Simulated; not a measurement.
# Geometry relaxation, with input and output: TiC3Cl4 (part 1 of 2)

TiC3Cl4 (Pm-3m, 8 atoms in the cell), computed with DFT PBE, scalar-relativistic, plane waves, PAW, spin-polarised.

The structure was made by a generator, so it may or may not be a known phase. Figures and captions count atoms from 1; the log counts them from 0 in places.

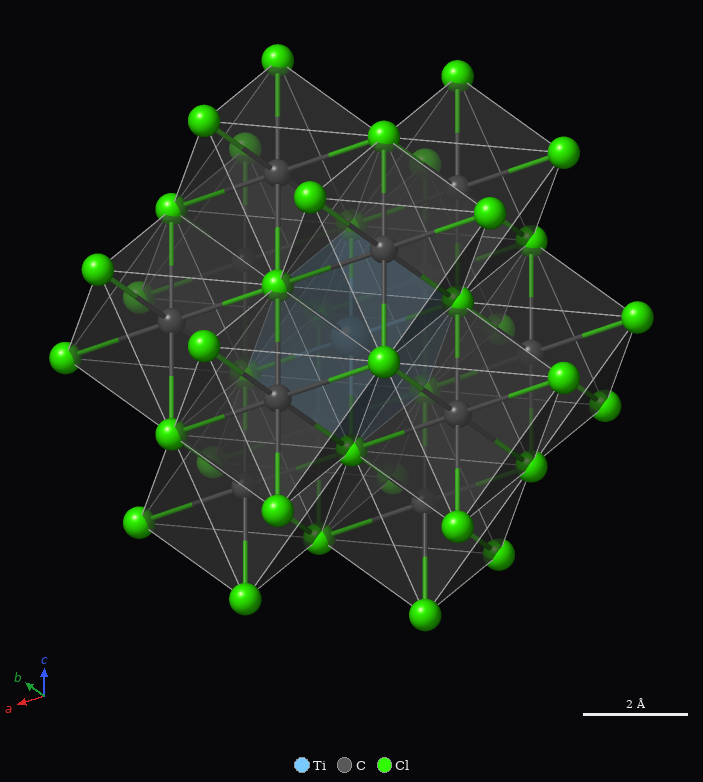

Figure 1. The input geometry (polyhedral view of the cell of the calculation, seen at an oblique angle; polyhedra are completed across the faces of the cell). An atom can appear more than once, as a periodic image.

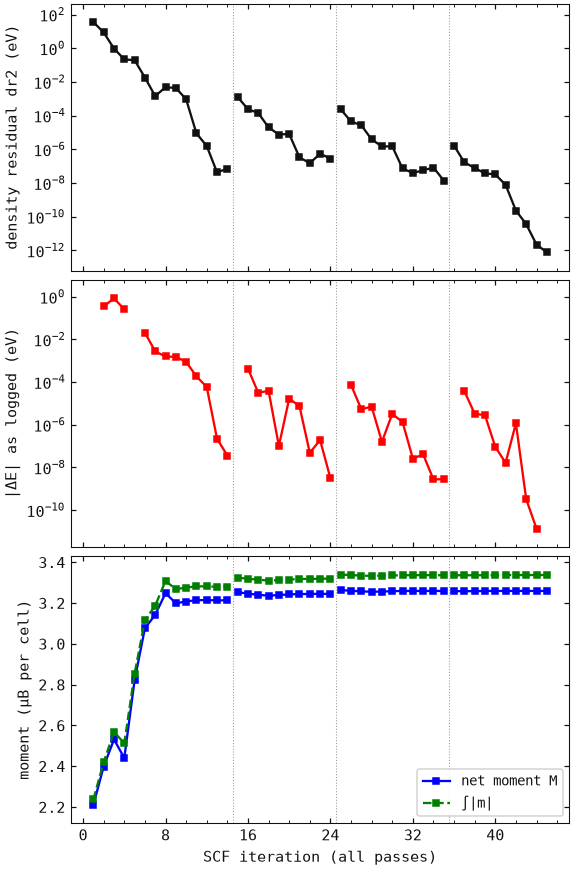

Figure 2. Convergence of the self-consistent field: density residual dr2, size of the energy change and magnetic moment against the SCF iteration. The dotted lines part the SCF passes of the relaxation: geometry steps, rejected trials and re-solves on a re-selected basis. The passes take 14, 10, 11 and 10 iterations. The net moment goes from 2.2 to 3.3 μB per cell.

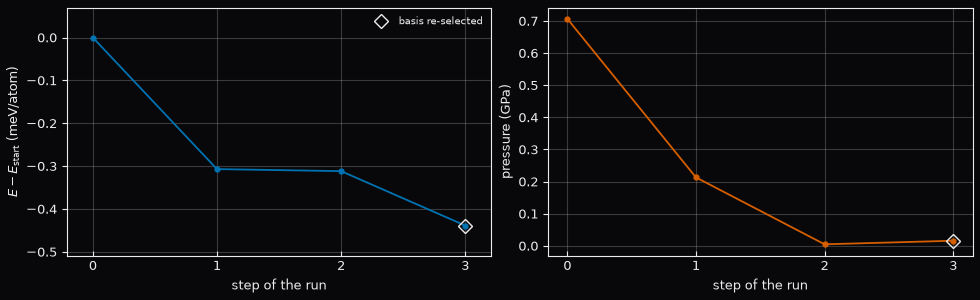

Figure 3. Progress of the relaxation, step by step (the first geometry is step 0 here and step 1 in the log). The energy falls by 0.3 meV per atom in 2 geometry steps. All forces vanish by symmetry, so only the cell relaxes. The pressure goes from 0.71 to 0.02 GPa. No atom moves by more than 0.005 Å relative to the cell. Cell: a = b = c 4.978 → 4.999 Å (+0.4 %). Volume +1.3 %. Among the contacts that change: C2–Cl5 2.489 → 2.499 Å, Ti1–Cl6 2.489 → 2.499 Å. The space group stays Pm-3m (No. 221). A last SCF at the same geometry on a re-selected plane-wave basis shifts the energy by −0.1 meV per atom. (Atoms are counted from 1 in the order of the input.)

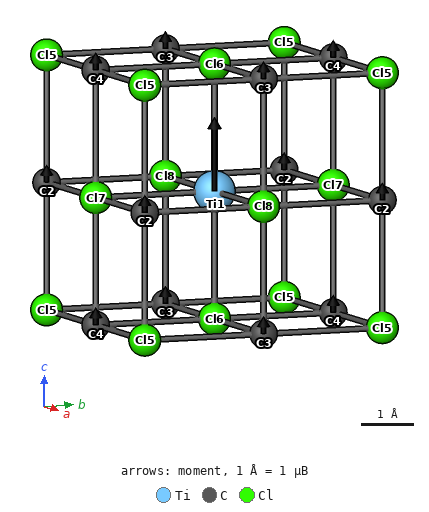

Figure 4. Magnetic moments of the sites as black arrows (ball-and-stick view of the cell of the calculation, seen slightly off an axis; atoms are numbered from 1 in the order of the input); small moments hardly show. The run is collinear, so the axis drawn is arbitrary. Site moments: Ti1 (1.47 μB); all 3 C atoms (0.35 μB). They are counted near the atoms and needn't add up to the moment of the cell.

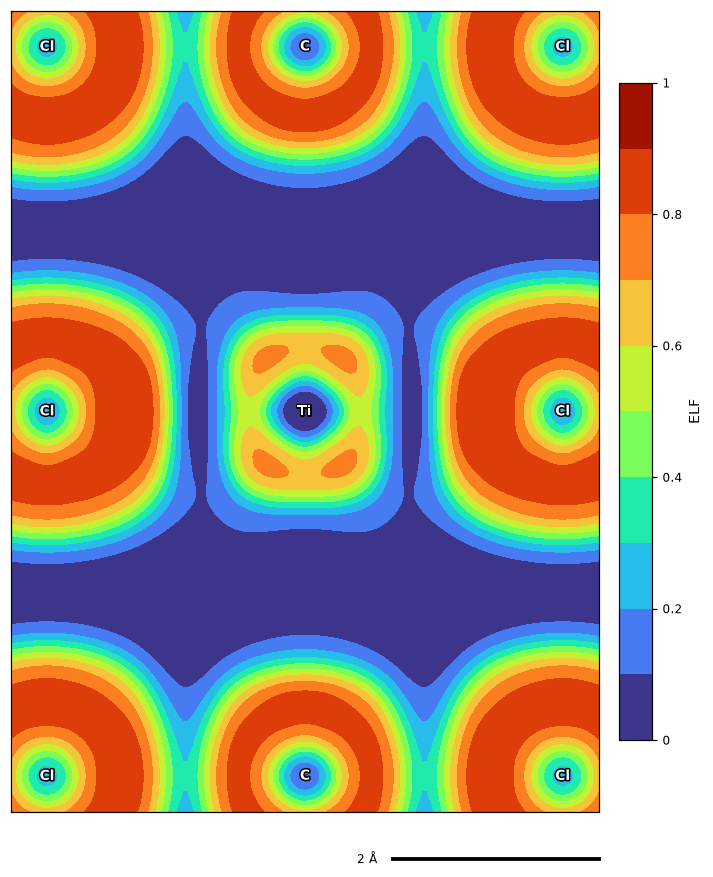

Figure 5. Electron localisation function on the (011) plane of the conventional cell. Ti–Cl (2.50 Å): the ELF is about 0.30 at the midpoint; no shared pair; the contact is polar. The strong features right at Ti lie inside the PAW spheres (semicore, d or f shells) and say nothing about bonding. Core electrons are frozen (PAW), so the fields are smoothed inside the atomic spheres.

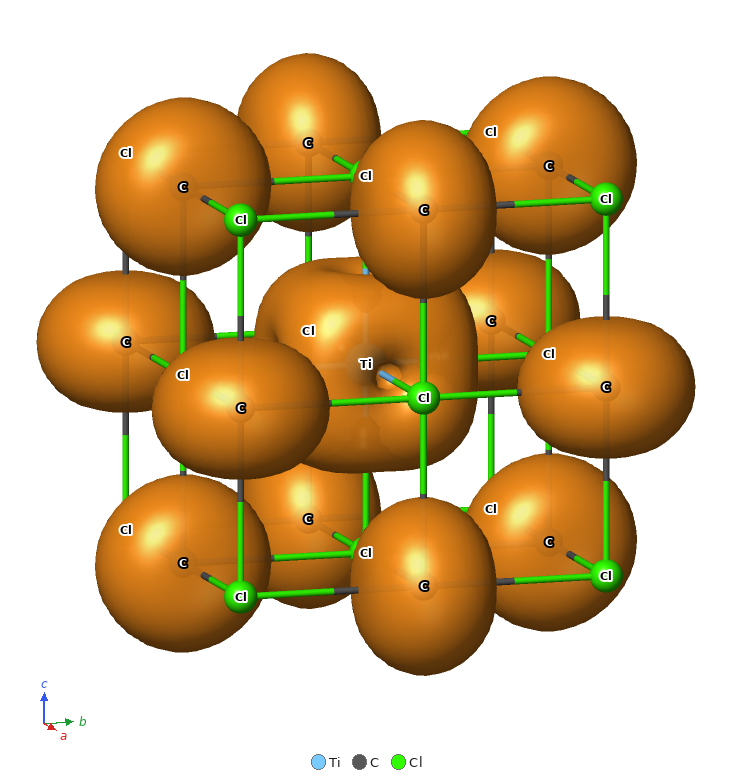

Figure 6. Isosurfaces of the magnetisation density (up minus down) at +0.02 (orange) and −0.02 e/Å³ (purple), seen slightly off an axis. Sticks mark near contacts. The outline is the cell set on symmetry axes. The cell of the calculation (8 atoms) carries 3.3 μB net.

These pictures come from the run below.

**Input file**
```yaml
crystal:
  lattice:
    - [4.9778379352, 0.0, 0.0]
    - [0.0, 4.9778379352, 0.0]
    - [0.0, 0.0, 4.9778379352]
  atoms:
    - { symbol: Ti, position: [0.5, 0.5, 0.5], spin: 1.6 }
    - { symbol: C, position: [0.0, 0.0, 0.5] }
    - { symbol: C, position: [0.0, 0.5, 0.0] }
    - { symbol: C, position: [0.5, 0.0, 0.0] }
    - { symbol: Cl, position: [0.0, 0.0, 0.0] }
    - { symbol: Cl, position: [0.5, 0.5, 0.0] }
    - { symbol: Cl, position: [0.5, 0.0, 0.5] }
    - { symbol: Cl, position: [0.0, 0.5, 0.5] }
basis:
  ecutwfc: 420
kpoints:
  mp_grid: { grid: [8, 8, 8] }
hamiltonian:
  xc: pbe
scf:
  occupations: { method: gaussian, width: 0.1 }
output:
  forces: true
  stress: true
  eigenvalues: true
  populations: true
  write_density: true
  write_potential: true
  elf: true
  volumetric_format: npy
magnetization:
  spin_polarized: true
relax:
  adjacent_minimum: "off"
  f_tol: 0.01
  max_steps: 80
  cell: { stress_tol: 0.05 }
```

Launch command:
```bash
dft run input.yaml --threads 1 --pin off --max-ram 2560MiB --backend cpu --events-out ev --progress --plain --runs-dir out
```

**What the program printed**
```
Engine: dft, x86_64-unknown-linux-gnu
Pseudopotentials: kind: paw
Pseudopotential: Ti, paw, valence charge 12, recommended cutoff 420 eV (normal), Ti.paw
Pseudopotential: C, paw, valence charge 4, recommended cutoff 420 eV (normal), C.paw
Pseudopotential: Cl, paw, valence charge 7, recommended cutoff 420 eV (normal), Cl.paw
Functional definition: PBE
  parameter kappa = 0.804
  parameter beta = 0.06672455060314922
  exchange = pbe_x(kappa = kappa, mu = beta*pi^2/3)
  correlation = pbe_c(beta = beta)
Crystal: 8 atoms, lattice volume = 123.345 Å³
Basis set: ecut = 420 eV, 2469 PW (Γ), exchange–correlation on 72×72×72 points (8 copies of the dense FFT grid, shifted against one another)
Bands: 35, of which v1, the nominal top of the filled ones, is band 26 counted from 1 (25 counted from 0)
Symmetry: 48 space group operations
Space group: Pm-3m (ITA 221), of the structure as read, at distance tolerance 5.0e-5 Å
Magnetic group: BNS 221.92 (UNI 1594), of the structure as read, at distance tolerance 5.0e-5 Å
k-points: 35 of 512
Non-local potential: Ti, projectors of the file, l = 0: 3, l = 1: 2, l = 2: 3, l = 3: 1
Non-local potential: C, projectors of the file, l = 0: 2, l = 1: 2, l = 2: 1
Non-local potential: Cl, projectors of the file, l = 0: 2, l = 1: 2, l = 2: 2
PAW form: soft (Blöchl's): semilocal exchange-correlation on the pseudo side does not see the compensation charge
PAW one-centre angular grid: Ti, 590 points (default); XC on 64 Gauss nodes
PAW one-centre angular grid: C, 110 points (default); XC on 64 Gauss nodes
PAW one-centre angular grid: Cl, 110 points (default); XC on 64 Gauss nodes
Initial density: superposition of atomic densities (chi_scale 0.1, normalization cell, long waves kept (reshape's long-wave potential 0.03 eV rms))
Starting moments: Σ|m| = 1.6 μB on 1 of 8 sites
Initial wavefunctions: pseudopotential atomic-orbital guess
Functional: x = pbe(κ = 0.804, μ = 0.2195149727645171), c = pbe(β = 0.06672455060314922)
SCF iter   1: F=—  HF=-7555.579097 eV  |F-HF|=—  |Δ(HF+E_count)|=         —  Δρ=8.18e-2 (↑8.18e-2 ↓4.64e-2)  dr2=3.59e1  dr2_m=4.43e-1  M=2.210 μB ∫|m|=2.237 μB  β_m=0.30  ethr=3.10e-3  ⟨swp⟩=5.7  Hψ=9965  notcnv=0  defer=2
Mixer restart at iter 1: flushing history
preconditioner: auto → Kerker (q_TF=auto, 2.362 Å⁻¹)  [metal: Δε(μ)=0.003 eV  Ē_g=8.097 eV  σ=0.100 eV  W_gap=0.02  n_scr=26 (ndim 8)  ℏωp=22.2 eV  f_vac=0.000  D(μ)=14.33/eV (n_scr^D=202)]
spin=Collinear: Kerker preconditioning applied to the charge; magnetization (m = ρ↑ − ρ↓) channel mixes plain (no charge-response kernel on spin).
SCF iter   2: F=—  HF=-7555.931195 eV  |F-HF|=—  |Δ(HF+E_count)|=   3.52e-1  Δρ=3.87e-2 (↑3.87e-2 ↓1.88e-2)  dr2=8.67e0  dr2_m=1.94e-1  M=2.398 μB ∫|m|=2.419 μB  β_m=0.41  ethr=3.10e-3  ⟨swp⟩=2.9  Hψ=5667  notcnv=0  defer=78
SCF iter   3: F=—  HF=-7555.084825 eV  |F-HF|=—  |Δ(HF+E_count)|=   8.46e-1  Δρ=1.16e-2 (↑1.16e-2 ↓7.92e-3)  dr2=9.68e-1  dr2_m=2.20e-2  M=2.531 μB ∫|m|=2.568 μB  β_m=0.57  ethr=3.10e-3  ⟨swp⟩=2.9  Hψ=5456  notcnv=0  defer=125
SCF iter   4: F=—  HF=-7554.826303 eV  |F-HF|=—  |Δ(HF+E_count)|=   2.59e-1  Δρ=1.26e-2 (↑1.26e-2 ↓3.60e-3)  dr2=2.18e-1  dr2_m=4.48e-2  M=2.440 μB ∫|m|=2.512 μB  β_m=0.78  ethr=1.86e-3  ⟨swp⟩=2.5  Hψ=3654  notcnv=0  defer=150
SCF iter   5: F=—  HF=-7555.075091 eV  |F-HF|=—  |Δ(HF+E_count)|=         —  Δρ=1.03e-2 (↑1.03e-2 ↓5.35e-3)  dr2=1.97e-1  dr2_m=4.66e-2  M=2.821 μB ∫|m|=2.854 μB  β_m=0.78  ethr=4.20e-4  ⟨swp⟩=2.3  Hψ=4787  notcnv=0  defer=152
Mixer restart at iter 5: flushing history
SCF iter   6: F=—  HF=-7555.095917 eV  |F-HF|=—  |Δ(HF+E_count)|=   2.08e-2  Δρ=5.65e-3 (↑5.65e-3 ↓3.72e-3)  dr2=1.84e-2  dr2_m=1.92e-2  M=3.076 μB ∫|m|=3.115 μB  β_m=0.73  ethr=3.79e-4  ⟨swp⟩=2.7  Hψ=5185  notcnv=0  defer=146
SCF iter   7: F=—  HF=-7555.098677 eV  |F-HF|=—  |Δ(HF+E_count)|=   2.76e-3  Δρ=2.33e-3 (↑2.30e-3 ↓2.33e-3)  dr2=1.45e-3  dr2_m=5.76e-3  M=3.142 μB ∫|m|=3.187 μB  β_m=0.87  ethr=3.54e-5  ⟨swp⟩=2.1  Hψ=4898  notcnv=0  defer=141
SCF iter   8: F=—  HF=-7555.100270 eV  |F-HF|=—  |Δ(HF+E_count)|=   1.59e-3  Δρ=1.15e-3 (↑1.15e-3 ↓7.87e-4)  dr2=4.89e-3  dr2_m=6.57e-4  M=3.248 μB ∫|m|=3.308 μB  β_m=0.93  ethr=2.78e-6  ⟨swp⟩=2.1  Hψ=4314  notcnv=0  defer=137
SCF iter   9: F=—  HF=-7555.098738 eV  |F-HF|=—  |Δ(HF+E_count)|=   1.53e-3  Δρ=1.48e-3 (↑1.48e-3 ↓5.38e-4)  dr2=4.38e-3  dr2_m=7.03e-4  M=3.199 μB ∫|m|=3.268 μB  β_m=0.97  ethr=2.78e-6  ⟨swp⟩=2.5  Hψ=4780  notcnv=0  defer=138
SCF iter  10: F=—  HF=-7555.099636 eV  |F-HF|=—  |Δ(HF+E_count)|=   8.98e-4  Δρ=6.57e-4 (↑6.57e-4 ↓2.30e-4)  dr2=9.48e-4  dr2_m=1.29e-4  M=3.207 μB ∫|m|=3.275 μB  β_m=0.98  ethr=2.78e-6  ⟨swp⟩=2.3  Hψ=4061  notcnv=0  defer=130
SCF iter  11: F=—  HF=-7555.099822 eV  |F-HF|=—  |Δ(HF+E_count)|=   1.86e-4  Δρ=6.40e-5 (↑6.40e-5 ↓3.75e-5)  dr2=8.87e-6  dr2_m=1.26e-6  M=3.214 μB ∫|m|=3.282 μB  β_m=0.99  ethr=1.82e-6  ⟨swp⟩=1.9  Hψ=3052  notcnv=0  defer=130
SCF iter  12: F=—  HF=-7555.099881 eV  |F-HF|=—  |Δ(HF+E_count)|=   5.91e-5  Δρ=1.74e-5 (↑1.74e-5 ↓1.27e-5)  dr2=1.59e-6  dr2_m=4.72e-8  M=3.214 μB ∫|m|=3.281 μB  β_m=1.00  ethr=1.71e-8  ⟨swp⟩=2.0  Hψ=4335  notcnv=0  defer=130
SCF iter  13: F=—  HF=-7555.099881 eV  |F-HF|=—  |Δ(HF+E_count)|=   2.21e-7  Δρ=3.37e-6 (↑3.06e-6 ↓3.37e-6)  dr2=4.31e-8  dr2_m=3.72e-9  M=3.213 μB ∫|m|=3.280 μB  β_m=1.00  ethr=3.07e-9  ⟨swp⟩=1.8  Hψ=3130  notcnv=0  defer=130
SCF iter  14: F=-7555.099881 eV  HF=-7555.099881 eV  |F-HF|=6.27e-8  |Δ(HF+E_count)|=   3.63e-8  Δρ=4.08e-6 (↑4.08e-6 ↓1.81e-6)  dr2=7.15e-8  dr2_m=4.63e-9  M=3.213 μB ∫|m|=3.280 μB  ethr=8.28e-11  ⟨swp⟩=9.0  Hψ=15379  notcnv=0
SCF 1 converged in 14 iterations: F = -7555.099881 eV  dr2 = 7.15e-8
  greatest PAW one-centre occupation: 0.999 electrons in one spin orbital (limit 2), on the Ti atom at site 0 (counted from 0), in its partial waves of l = 0
relax step   1: F+E_penalty+E_count = -7555.09988082 eV  Δ(F+E_penalty+E_count) = +0.000e0 eV  max|allowed force component| = 2.758e-29 eV/Å  Δτ_max = 0.0000 Å  P = +0.707 GPa  Ω = 123.345 Å³  (14 SCF iters, dr2 threshold 1.00e-7 eV, accepted)
Crystal: 8 atoms, lattice volume = 124.432 Å³
Initial density: handed on by an earlier stage of this run
Starting moments: Σ|m| = 1.6 μB on 1 of 8 sites; this step starts from the density that it was given
Initial wavefunctions: those handed on with the density
iter 1 solved again at ethr=2.69e-6 eV; its pass at ethr=3.10e-3 eV (dr2=1.40e-3 eV) is discarded
SCF iter   1: F=—  HF=-7555.101888 eV  |F-HF|=—  |Δ(HF+E_count)|=         —  Δρ=6.73e-4 (↑3.04e-4 ↓6.73e-4)  dr2=1.27e-3  dr2_m=1.33e-4  M=3.253 μB ∫|m|=3.324 μB  β_m=0.65  ethr=2.69e-6  ⟨swp⟩=2.4  Hψ=11206  notcnv=0
preconditioner: auto → Kerker (q_TF=auto, 2.234 Å⁻¹)  [metal: Δε(μ)=0.002 eV  Ē_g=8.624 eV  σ=0.100 eV  W_gap=0.01  n_scr=26 (ndim 8)  ℏωp=22.1 eV  f_vac=0.000  D(μ)=8.40/eV (n_scr^D=80)]
spin=Collinear: Kerker preconditioning applied to the charge; magnetization (m = ρ↑ − ρ↓) channel mixes plain (no charge-response kernel on spin).
SCF iter   2: F=—  HF=-7555.102319 eV  |F-HF|=—  |Δ(HF+E_count)|=   4.30e-4  Δρ=2.10e-4 (↑1.66e-4 ↓2.10e-4)  dr2=2.43e-4  dr2_m=1.39e-5  M=3.246 μB ∫|m|=3.319 μB  β_m=0.61  ethr=2.45e-6  ⟨swp⟩=2.0  Hψ=3487  notcnv=0
SCF iter   3: F=—  HF=-7555.102350 eV  |F-HF|=—  |Δ(HF+E_count)|=   3.17e-5  Δρ=1.18e-4 (↑1.18e-4 ↓8.58e-5)  dr2=1.43e-4  dr2_m=1.53e-6  M=3.240 μB ∫|m|=3.314 μB  β_m=0.80  ethr=4.67e-7  ⟨swp⟩=2.1  Hψ=3433  notcnv=0
SCF iter   4: F=—  HF=-7555.102311 eV  |F-HF|=—  |Δ(HF+E_count)|=   3.90e-5  Δρ=6.78e-5 (↑6.78e-5 ↓4.46e-5)  dr2=2.01e-5  dr2_m=1.19e-6  M=3.236 μB ∫|m|=3.310 μB  β_m=0.89  ethr=2.75e-7  ⟨swp⟩=2.2  Hψ=3712  notcnv=0
SCF iter   5: F=—  HF=-7555.102311 eV  |F-HF|=—  |Δ(HF+E_count)|=   1.02e-7  Δρ=5.90e-5 (↑5.90e-5 ↓3.96e-5)  dr2=7.62e-6  dr2_m=1.57e-6  M=3.239 μB ∫|m|=3.312 μB  β_m=0.95  ethr=3.87e-8  ⟨swp⟩=2.1  Hψ=4081  notcnv=0
SCF iter   6: F=—  HF=-7555.102328 eV  |F-HF|=—  |Δ(HF+E_count)|=   1.69e-5  Δρ=5.17e-5 (↑5.17e-5 ↓3.68e-5)  dr2=8.18e-6  dr2_m=1.24e-6  M=3.242 μB ∫|m|=3.315 μB  β_m=0.97  ethr=1.47e-8  ⟨swp⟩=2.1  Hψ=3554  notcnv=0
SCF iter   7: F=—  HF=-7555.102336 eV  |F-HF|=—  |Δ(HF+E_count)|=   7.50e-6  Δρ=1.28e-5 (↑7.73e-6 ↓1.28e-5)  dr2=3.34e-7  dr2_m=6.58e-8  M=3.244 μB ∫|m|=3.318 μB  β_m=0.95  ethr=1.47e-8  ⟨swp⟩=2.2  Hψ=4328  notcnv=0
SCF iter   8: F=—  HF=-7555.102336 eV  |F-HF|=—  |Δ(HF+E_count)|=   4.87e-8  Δρ=7.65e-6 (↑7.65e-6 ↓7.25e-6)  dr2=1.52e-7  dr2_m=4.34e-8  M=3.244 μB ∫|m|=3.318 μB  β_m=0.98  ethr=6.42e-10  ⟨swp⟩=2.0  Hψ=4294  notcnv=0
iter 9 did not close the SCF: its close was put off for a magnetic moment that had not settled (scf_convergence_deferred on its scf_iter line)
SCF iter   9: F=-7555.102335 eV  HF=-7555.102336 eV  |F-HF|=4.91e-7  |Δ(HF+E_count)|=   1.93e-7  Δρ=1.27e-5 (↑1.27e-5 ↓5.61e-6)  dr2=5.50e-7  dr2_m=5.51e-8  M=3.245 μB ∫|m|=3.319 μB  β_m=0.99  ethr=2.92e-10  ⟨swp⟩=5.9  Hψ=14876  notcnv=0
SCF iter  10: F=-7555.102336 eV  HF=-7555.102336 eV  |F-HF|=2.56e-7  |Δ(HF+E_count)|=   3.15e-9  Δρ=9.14e-6 (↑9.14e-6 ↓3.81e-6)  dr2=2.86e-7  dr2_m=2.73e-8  M=3.244 μB ∫|m|=3.319 μB  ethr=2.92e-10  ⟨swp⟩=5.5  Hψ=13894  notcnv=0
SCF 2 converged in 10 iterations: F = -7555.102336 eV  dr2 = 2.86e-7
relax step   2: F+E_penalty+E_count = -7555.10233570 eV  Δ(F+E_penalty+E_count) = -2.455e-3 eV  max|allowed force component| = 1.044e-29 eV/Å  Δτ_max = 0.0000 Å  P = +0.213 GPa  Ω = 124.432 Å³  energy of the carried Pulay correction = -6.542e-4 eV  (10 SCF iters, dr2 threshold 8.00e-7 eV, accepted)
Crystal: 8 atoms, lattice volume = 124.908 Å³
iter 1 solved again at ethr=5.10e-7 eV; its pass at ethr=3.10e-3 eV (dr2=2.65e-4 eV) is discarded
```

Time and hardware: the PBE cell relaxation behind this (8 atoms in its input) took 32 s on one thread of AMD EPYC 9R45 (Zen 5), with a peak memory of 0.63 GiB. The host was shared, so the time is rough. The program was a development build.
